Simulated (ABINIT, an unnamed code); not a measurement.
Two runs on SrCl2 (Fm-3m).

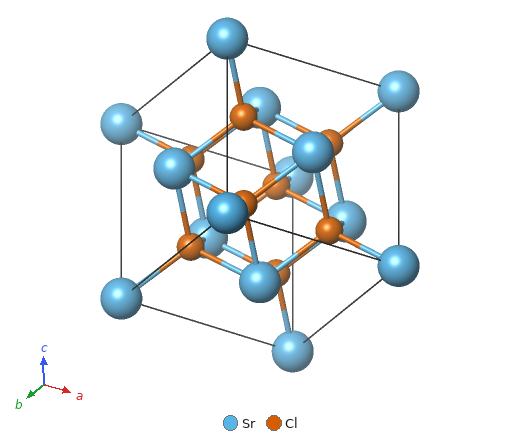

The structure (strontium blue, chlorine orange). Some periodic images of atoms are drawn too.

```cif
data_structure
_symmetry_space_group_name_H-M 'P 1'
_symmetry_Int_Tables_number 1
_cell_length_a 4.9333
_cell_length_b 4.9333
_cell_length_c 4.9333
_cell_angle_alpha 60.000
_cell_angle_beta 60.000
_cell_angle_gamma 60.000
_cell_volume 84.90
loop_
_atom_site_label
_atom_site_type_symbol
_atom_site_fract_x
_atom_site_fract_y
_atom_site_fract_z
_atom_site_occupancy
Sr1 Sr 0.00000 0.00000 0.00000 1
Cl2 Cl 0.25000 0.25000 0.25000 1
Cl3 Cl 0.75000 0.75000 0.75000 1
```

The cell and positions come from the Crystallography Open Database and are kept as given unless a step says otherwise.

The first (ABINIT, G0W0 on PBE, norm-conserving files, 2×2×2 mesh, 68 bands, screening to 114.3 eV, Godby-Needs plasmon pole) moved the gap on the mesh from 5.34 eV to 7.26 eV.

What gap does the second give (unnamed code, G0W0 on PBE, PAW, 2×2×2 mesh, 68 bands, screening to 114.29 eV, contour deformation)?

7.22 eV, that is −0.04 eV from the first. These two treatments agree here; that need not hold for other pole counts or grids.

In the G0W0 run levels were corrected at 2 k points alone, so a gap called «on the mesh» is the least over those, and an edge elsewhere would be missed.

The 2×2×2 mesh is coarse for this cell (its supercell is 10 Å along the shortest edge). The RPA ε∞ on it, from the PBE start, is 2.87; such meshes misread the long-range screening, most where the gap is narrow.

Wall times in the study that this comes from, which may hold more runs than are used here (PBE, SrCl2, 3 atoms), all on 1 thread of Intel Xeon Platinum 8559C (Emerald Rapids), shared host:

| program | run | k-mesh | cutoff | bands | empty bands | screening cutoff | frequencies | wall time |
| --- | --- | --- | --- | --- | --- | --- | --- | --- |
| unnamed code | G0W0 | 2×2×2 | 420 eV | – | 56 | 114.3 eV | contour deformation | 1.4 s |

Each time is that of one step. Some steps read the files of earlier runs, which need not all be listed here.

[Paths, hosts, dates, memory and timing lines, banners, echoed tables and standing remarks are left out of the program output.]

[Logs are printed without paths, hosts, clocks, repeated set-up lines and the standing remarks that a program may print on its own settings, such as how far it seeks lower states.]

[Runs of the session that timed out or met a known fault of the program may be left out.]

[Hosts, paths, dates, database ids (printed as entryN), source tags and the programs' standing remarks are cut or masked in the printed files.]

[G0W0 gaps are taken among the corrected bands and points alone; a level outside them can change the order at an edge.]

[Where the unnamed code stands beside ABINIT at settings called matched, ABINIT's density can come from a denser mesh and the files from another edition; pairs whose starting gaps differed by over 0.03 eV were left out, so agreement reads better than it is.]
